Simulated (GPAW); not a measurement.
The Cl K edge of atom 3 in PdCl2 (P2_1/c), with 2 Pd at 2.32 Å (bent, 110°, site symmetry 1), was computed in 2 ways: full core hole (charged cell) and no core hole. Program and functional: GPAW, LDA, Gaussian full width 0.9 eV up to 4 eV, rising linearly to 3.5 eV at 25 eV; cells of 6 and 12 atoms (the run without a hole in the smaller).

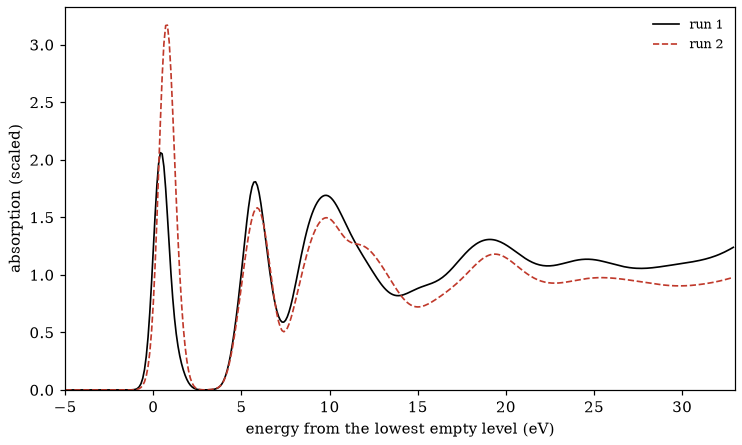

Each run is counted from its own lowest empty level or Fermi level and scaled to a mean of 1 over its first 20 eV.

Q: Which run is which?

Run 1: full core hole (charged cell) (area from −2 to 6 eV 4.5, main maxima 0.4 eV (2.06), 5.8 eV (1.81), 9.8 eV (1.69) and 19.1 eV (1.31)). Run 2: no core hole (area from −2 to 6 eV 5.5, main maxima 0.8 eV (3.17), 5.9 eV (1.58), 9.8 eV (1.50) and 19.4 eV (1.18)). With each curve scaled to its own mean, the area from −2 to 6 eV with the hole is 4.5 against 5.5, and the centre of weight from −1 to 20 eV moves by +0.8 eV (first and strongest maxima below 20 eV: 0.8 eV (3.17), 5.9 eV (1.58) and 9.8 eV (1.50) without the hole, 0.4 eV (2.06), 5.8 eV (1.81) and 9.8 eV (1.69) with it): the weight at the onset falls, probably as the absorber's own filled states drop away from the neighbours' empty ones and mix less with them.

What the underlying runs cost (GPAW, LDA, PdCl2, cutoff 430 eV), all on 2 MPI ranks of Arm Neoverse N1, shared host:

| run | atoms | k-mesh | spectrum's k-mesh | empty bands | core hole | wall time |
| --- | --- | --- | --- | --- | --- | --- |
| SCF | 6 | 5×6×4 | – | – | – | 2.1 min |
| core-level spectrum | 6 | 5×6×4 | 3×4×3 | 95 | – | 4 min |
| core-level spectrum | 12 | 2×2×2 | 3×3×3 | 187 | FCH | 13 min |

[Hosts, paths, dates, database ids (printed as entryN), source tags and the programs' standing remarks are cut or masked in the printed files.]

[Lists of maxima count a maximum above −3 eV only where it reaches 4 % of the highest in the window and stands out from its surroundings by 2 % of it (1.5 % where it reaches 55 %); shoulders and weaker maxima are passed over, and of the rest the first, up to two pre-edge ones and the few strongest are named.]
